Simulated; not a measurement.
**Single-point calculation of CH$_{3}$O (charge −1)**

System: CH$_{3}$O, charge −1.
Method: RKS B3LYP-D4/def2-TZVPPD.

The geometry is a minimum found at another level. The geometry comes from this level: PBE0-D4/def2-TZVPD.

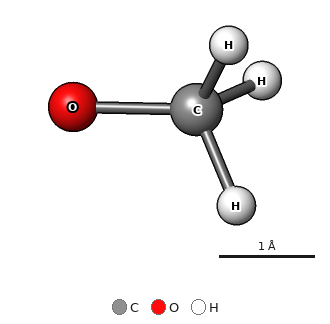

**Figure 1.** The input geometry (ball-and-stick view, seen at a tilt). Bond lengths as drawn: C–H 1.14 Å and C–O 1.33 Å.

The input:
```yaml
crystal:
  periodic: [false, false, false]
  atoms:
    - {symbol: C, position_ang: [0.023609, -0.019046, -0.005795]}
    - {symbol: O, position_ang: [1.038986, -0.838155, -0.254907]}
    - {symbol: H, position_ang: [-1.013867, -0.475774, -0.097950]}
    - {symbol: H, position_ang: [-0.049337, 0.896029, -0.677190]}
    - {symbol: H, position_ang: [0.000599, 0.436956, 1.035832]}
basis:
  gaussian: {orbitals: "def2-TZVPPD.json"}
total_charge: -1
hamiltonian: {xc: {name: B3LYP}, dispersion: d4}
```

Hardware: 2 threads of Arm Neoverse V1, 95 GiB of memory available, shared host.

Command:
```bash
dft run in.yaml --threads 2 --pin off --events-out ev --progress --plain --max-ram 4352MiB
```

The program's output:
```
Functional definition: B3LYP
  name "B3LYP"
  cite "Stephens, Devlin, Chabalowski & Frisch, J. Phys. Chem. 98, 11623 (1994) doi:10.1021/j100096a001"
  cite "Becke, Phys. Rev. A 38, 3098 (1988) doi:10.1103/PhysRevA.38.3098"
  cite "Lee, Yang & Parr, Phys. Rev. B 37, 785 (1988) doi:10.1103/PhysRevB.37.785"
  cite "Vosko, Wilk & Nusair, Can. J. Phys. 58, 1200 (1980) doi:10.1139/p80-159"
  parameter a0 = 0.2
  parameter ax = 0.72
  parameter ac = 0.81
  exchange = (1 - a0 - ax)*slater_x + ax*b88_x + a0*exact_x
  correlation = (1 - ac)*vwn_rpa_c + ac*lyp_c
535 factors; their error is unknown
mean field evaluation 1: about -3133.2997 eV, gradient 1.3e1 eV
mean field evaluation 2: about -3133.3037 eV, gradient 1.3e1 eV
mean field evaluation 4: about -3133.6944 eV, gradient 2.1e0 eV
mean field evaluation 8: about -3133.7032 eV, gradient 1.3e-2 eV
mean field evaluation 16: about -3133.6970 eV, gradient 1.4e-5 eV
mean field -3133.69696520 eV, -115.1612393749 hartree, gradient 1.4e-5 eV, S^2 0.000000; 0 other end points of the search recorded, 0 dependent functions left out
reference -3133.69718047 eV, -115.1612472861 hartree; 9, 9 occupied and 119, 119 virtual orbitals, 535 factors
Total energy: -3133.78161245 eV, -115.1643501041 hartree
```

Summary:

```tsv
quantity	value
outcome	converged
total energy	−3133.7816 eV
mean-field energy	−3133.6972 eV
dispersion energy	−0.0844 eV
SCF solution under orbital rotations	stable
wall time	1.1 s (CPU time 1.9 s)
peak memory	0.14 GiB
```
